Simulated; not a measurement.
# Geometry relaxation, with input and output: C$_{5}$H$_{14}$OSi (part 1 of 2)

The run: geometry relaxation of C$_{5}$H$_{14}$OSi, SMILES CCO[Si](C)(C)C. Method and program: RKS PBE0-D4/def2-TZVP.

The geometry: PBE-D4/def2-SVP start. Figures and captions count atoms from 1; the log counts them from 0 in places.

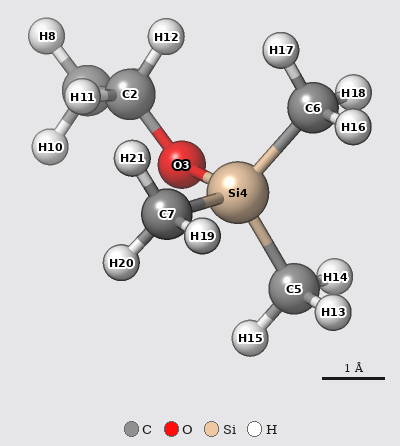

Fig. 1: The input geometry (ball-and-stick view, seen at a tilt; atoms are numbered from 1 in the order of the input). Bond lengths as drawn: C–C 1.52 Å, C–H 1.11 to 1.12 Å, C–O 1.42 Å, C–Si 1.88 to 1.89 Å and O–Si 1.70 Å.

Input
```yaml
crystal:
  periodic: [false, false, false]
  atoms:
    - {symbol: C, position_ang: [0.888373, -2.752873, -1.268791]}
    - {symbol: C, position_ang: [0.649999, -1.725814, -0.172626]}
    - {symbol: O, position_ang: [0.061302, -0.566175, -0.735005]}
    - {symbol: Si, position_ang: [-0.321969, 0.830536, 0.149457]}
    - {symbol: C, position_ang: [-1.075089, 2.006681, -1.107273]}
    - {symbol: C, position_ang: [-1.564146, 0.411050, 1.510528]}
    - {symbol: C, position_ang: [1.246198, 1.565688, 0.905698]}
    - {symbol: H, position_ang: [1.348708, -3.673435, -0.856085]}
    - {symbol: H, position_ang: [-0.068344, -3.025904, -1.757656]}
    - {symbol: H, position_ang: [1.561976, -2.339747, -2.046219]}
    - {symbol: H, position_ang: [1.618554, -1.479467, 0.329449]}
    - {symbol: H, position_ang: [-0.009273, -2.164153, 0.617465]}
    - {symbol: H, position_ang: [-1.366139, 2.963282, -0.626116]}
    - {symbol: H, position_ang: [-1.981574, 1.567051, -1.570769]}
    - {symbol: H, position_ang: [-0.354896, 2.237111, -1.918485]}
    - {symbol: H, position_ang: [-1.879166, 1.326158, 2.054098]}
    - {symbol: H, position_ang: [-1.137290, -0.288422, 2.258643]}
    - {symbol: H, position_ang: [-2.473444, -0.060012, 1.083781]}
    - {symbol: H, position_ang: [1.020090, 2.512165, 1.439758]}
    - {symbol: H, position_ang: [1.996054, 1.790587, 0.119634]}
    - {symbol: H, position_ang: [1.715677, 0.876492, 1.637614]}
basis:
  gaussian: {orbitals: def2-TZVP}
hamiltonian: {xc: pbe0, dispersion: d4}
relax: {f_tol: 0.005, max_steps: 150}
```

Hardware: 2 CPU threads and a GPU, shared host.

Launch command:
```bash
dft run in.yaml --threads 2 --pin off --events-out ev --progress --plain --max-ram 32768MiB --backend cuda --devices 0, --max-vram 18GiB
```

What the program printed
```
Functional definition: PBE0
  name "PBE0"
  cite "Adamo & Barone, J. Chem. Phys. 110, 6158 (1999) doi:10.1063/1.478522"
  cite "Perdew, Burke & Ernzerhof, Phys. Rev. Lett. 77, 3865 (1996) doi:10.1103/PhysRevLett.77.3865"
  parent pbe
  parameter a = 0.25
  parameter kappa = 0.804
  parameter beta = 0.06672455060314922
  exchange = (1 - a)*pbe_x(kappa = kappa, mu = beta*pi^2/3) + a*exact_x
  correlation = pbe_c(beta = beta)
1935 factors; their error is unknown
mean field evaluation 1: about -15312.8253 eV, gradient 9.3e1 eV
mean field evaluation 2: about -15306.1621 eV, gradient 1.0e2 eV
mean field evaluation 4: about -15331.2364 eV, gradient 5.6e0 eV
mean field evaluation 8: about -15331.2963 eV, gradient 5.7e-2 eV
mean field evaluation 16: about -15331.3077 eV, gradient 2.3e-4 eV
mean field -15331.30773548 eV, -563.4151673452 hartree, gradient 3.7e-5 eV, S^2 0.000000; 0 other end points of the search recorded, 0 dependent functions left out
the calculation of the forces begins
reference -15331.30777879 eV, -563.4151689368 hartree; 33, 33 occupied and 274, 274 virtual orbitals, 1935 factors
relax step   1: F+E_penalty+E_count = -15331.70299507 eV  Δ(F+E_penalty+E_count) = +0.000e0 eV  max|allowed force component| = 6.816e-1 eV/Å  Δτ_max = 0.0000 Å  (28 SCF iters, accepted)
these checks for a lower state are left out or cut short: starts, cluster_reference, orbital_swaps, neighbouring_geometries, increment
1935 factors; their error is unknown
mean field -15331.39462260 eV, -563.4183603881 hartree, gradient 2.2e-5 eV, S^2 0.000000; 0 other end points of the search recorded, 0 dependent functions left out
the calculation of the forces begins
reference -15331.39466547 eV, -563.4183619633 hartree; 33, 33 occupied and 274, 274 virtual orbitals, 1935 factors
relax step   2: F+E_penalty+E_count = -15331.79326307 eV  Δ(F+E_penalty+E_count) = -9.027e-2 eV  max|allowed force component| = 4.665e-1 eV/Å  Δτ_max = 0.0398 Å  (30 SCF iters, accepted)
these checks for a lower state are left out or cut short: starts, cluster_reference, orbital_swaps, neighbouring_geometries, increment
1935 factors; their error is unknown
mean field evaluation 32: about -15331.4073 eV, gradient 2.1e-5 eV
mean field -15331.40727118 eV, -563.4188252149 hartree, gradient 2.1e-5 eV, S^2 0.000000; 0 other end points of the search recorded, 0 dependent functions left out
the calculation of the forces begins
reference -15331.40731382 eV, -563.4188267817 hartree; 33, 33 occupied and 274, 274 virtual orbitals, 1935 factors
relax step   3: F+E_penalty+E_count = -15331.80810505 eV  Δ(F+E_penalty+E_count) = -1.484e-2 eV  max|allowed force component| = 7.724e-2 eV/Å  Δτ_max = 0.0191 Å  (30 SCF iters, accepted)
these checks for a lower state are left out or cut short: starts, cluster_reference, orbital_swaps, neighbouring_geometries, increment
1935 factors; their error is unknown
mean field -15331.40761937 eV, -563.4188380105 hartree, gradient 2.2e-5 eV, S^2 0.000000; 0 other end points of the search recorded, 0 dependent functions left out
the calculation of the forces begins
reference -15331.40766201 eV, -563.4188395776 hartree; 33, 33 occupied and 274, 274 virtual orbitals, 1935 factors
relax step   4: F+E_penalty+E_count = -15331.80842783 eV  Δ(F+E_penalty+E_count) = -3.228e-4 eV  max|allowed force component| = 2.642e-2 eV/Å  Δτ_max = 0.0023 Å  (31 SCF iters, accepted)
these checks for a lower state are left out or cut short: starts, cluster_reference, orbital_swaps, neighbouring_geometries, increment
1935 factors; their error is unknown
mean field -15331.40798263 eV, -563.4188513599 hartree, gradient 2.2e-5 eV, S^2 0.000000; 0 other end points of the search recorded, 0 dependent functions left out
the calculation of the forces begins
reference -15331.40802529 eV, -563.4188529278 hartree; 33, 33 occupied and 274, 274 virtual orbitals, 1935 factors
relax step   5: F+E_penalty+E_count = -15331.80853591 eV  Δ(F+E_penalty+E_count) = -1.081e-4 eV  max|allowed force component| = 1.820e-2 eV/Å  Δτ_max = 0.0095 Å  (30 SCF iters, accepted)
these checks for a lower state are left out or cut short: starts, cluster_reference, orbital_swaps, neighbouring_geometries, increment
1935 factors; their error is unknown
mean field -15331.40803009 eV, -563.4188531041 hartree, gradient 2.2e-5 eV, S^2 0.000000; 0 other end points of the search recorded, 0 dependent functions left out
the calculation of the forces begins
reference -15331.40807275 eV, -563.4188546721 hartree; 33, 33 occupied and 274, 274 virtual orbitals, 1935 factors
relax step   6: F+E_penalty+E_count = -15331.80855443 eV  Δ(F+E_penalty+E_count) = -1.852e-5 eV  max|allowed force component| = 1.187e-2 eV/Å  Δτ_max = 0.0067 Å  (31 SCF iters, accepted)
these checks for a lower state are left out or cut short: starts, cluster_reference, orbital_swaps, neighbouring_geometries, increment
1935 factors; their error is unknown
mean field -15331.40805663 eV, -563.4188540797 hartree, gradient 2.2e-5 eV, S^2 0.000000; 0 other end points of the search recorded, 0 dependent functions left out
the calculation of the forces begins
reference -15331.40809930 eV, -563.4188556477 hartree; 33, 33 occupied and 274, 274 virtual orbitals, 1935 factors
relax step   7: F+E_penalty+E_count = -15331.80857158 eV  Δ(F+E_penalty+E_count) = -1.715e-5 eV  max|allowed force component| = 4.025e-3 eV/Å  Δτ_max = 0.0018 Å  (31 SCF iters, accepted)
1935 factors; their error is unknown
mean field evaluation 64: about -15331.4081 eV, gradient 2.9e-4 eV
```

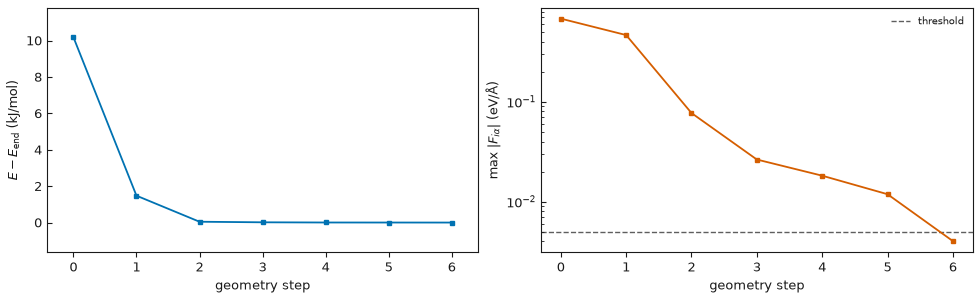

Fig. 2: Progress of the relaxation, step by step (the first geometry is step 0 here and step 1 in the log).

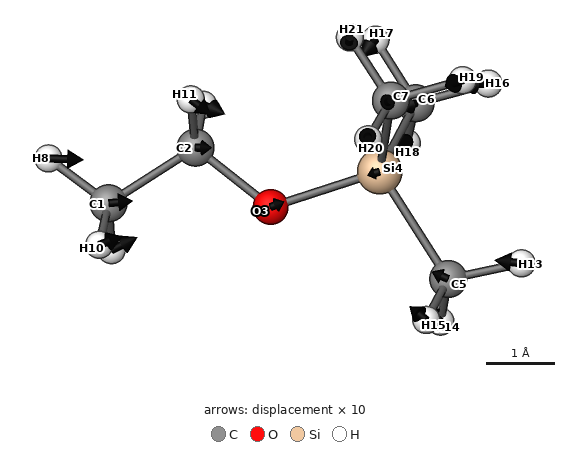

Fig. 3: The starting structure with the displacements as black arrows, magnified 10 times (ball-and-stick view, seen at a tilt). The two geometries are laid on each other by the best rigid fit. After 6 geometry steps the energy has fallen by 10.2 kJ/mol. Largest force component: 0.68 eV/Å at the start, 0.004 eV/Å at the end. The largest moves after the best rigid fit, 0.052 Å, are those of H8 and H16. Largest moves by element: H 0.052 Å, C 0.037 Å, O 0.023 Å, Si 0.020 Å. Among the contacts that change: O3–Si4 1.697 → 1.655 Å, C2–H11 1.118 → 1.099 Å, Si4–C6 1.890 → 1.871 Å, Si4–C5 1.879 → 1.861 Å. (Atoms are counted from 1 in the order of the input.)

```
mean field -15331.40805663 eV, -563.4188540797 hartree, gradient 2.2e-5 eV, S^2 0.000000; 1 other end points of the search recorded, 0 dependent functions left out
the calculation of the forces begins
reference -15331.40809930 eV, -563.4188556477 hartree; 33, 33 occupied and 274, 274 virtual orbitals, 1935 factors
Total energy: -15331.80861425 eV, -563.4335743004 hartree
Atom 0 at     0.874888    -2.721209    -1.256028 Å, force    -0.000093    -0.000370    -0.000335 eV/Å
Atom 1 at     0.645814    -1.700890    -0.167712 Å, force    -0.001024     0.001975    -0.002064 eV/Å
Atom 2 at     0.060105    -0.546648    -0.723066 Å, force     0.002001    -0.004025     0.001045 eV/Å
Atom 3 at    -0.316980     0.814335     0.139215 Å, force     0.001095    -0.002050     0.001977 eV/Å
Atom 4 at    -1.063750     1.982154    -1.103000 Å, force     0.000237     0.000820     0.001421 eV/Å
Atom 5 at    -1.540062     0.402190     1.493677 Å, force    -0.000861     0.001044    -0.001195 eV/Å
Atom 6 at     1.228230     1.543733     0.901287 Å, force    -0.000466     0.000874    -0.001276 eV/Å
Atom 7 at     1.327772    -3.626711    -0.844610 Å, force    -0.000010     0.000104     0.000366 eV/Å
Atom 8 at    -0.070641    -2.990551    -1.731001 Å, force    -0.000165     0.000009     0.000437 eV/Å
Atom 9 at     1.539262    -2.317998    -2.022972 Å, force     0.000020     0.000023     0.000226 eV/Å
Atom 10 at     1.600492    -1.449676     0.315476 Å, force    -0.000062     0.000149    -0.000728 eV/Å
Atom 11 at    -0.007574    -2.122808     0.608721 Å, force     0.000109     0.000214    -0.000380 eV/Å
Atom 12 at    -1.349669     2.926442    -0.631905 Å, force    -0.000633     0.000960    -0.000664 eV/Å
Atom 13 at    -1.956756     1.546542    -1.557686 Å, force     0.000522    -0.000367     0.000659 eV/Å
Atom 14 at    -0.353176     2.204332    -1.902814 Å, force     0.000081    -0.000510     0.000839 eV/Å
Atom 15 at    -1.835208     1.305557     2.035103 Å, force    -0.000799    -0.000061     0.000533 eV/Å
Atom 16 at    -1.117074    -0.292868     2.224132 Å, force     0.000527     0.000551    -0.001002 eV/Å
Atom 17 at    -2.444952    -0.051645     1.081191 Å, force    -0.000207    -0.000066     0.000165 eV/Å
Atom 18 at     0.996056     2.472492     1.430277 Å, force     0.000590     0.000675     0.000210 eV/Å
Atom 19 at     1.973661     1.772043     0.135054 Å, force     0.000258     0.000176     0.000248 eV/Å
Atom 20 at     1.685161     0.861983     1.623761 Å, force    -0.001121    -0.000123    -0.000483 eV/Å
Dipole moment:     0.045659    -0.017881     0.185097 e Å
```

The PBE0-D4/def2-TZVP relaxation behind this (21 atoms in its input) needed 15 s on one NVIDIA H100 GPU, with 2 threads of AMD EPYC 7R13. The machine and GPU were shared, and the program was a development build.
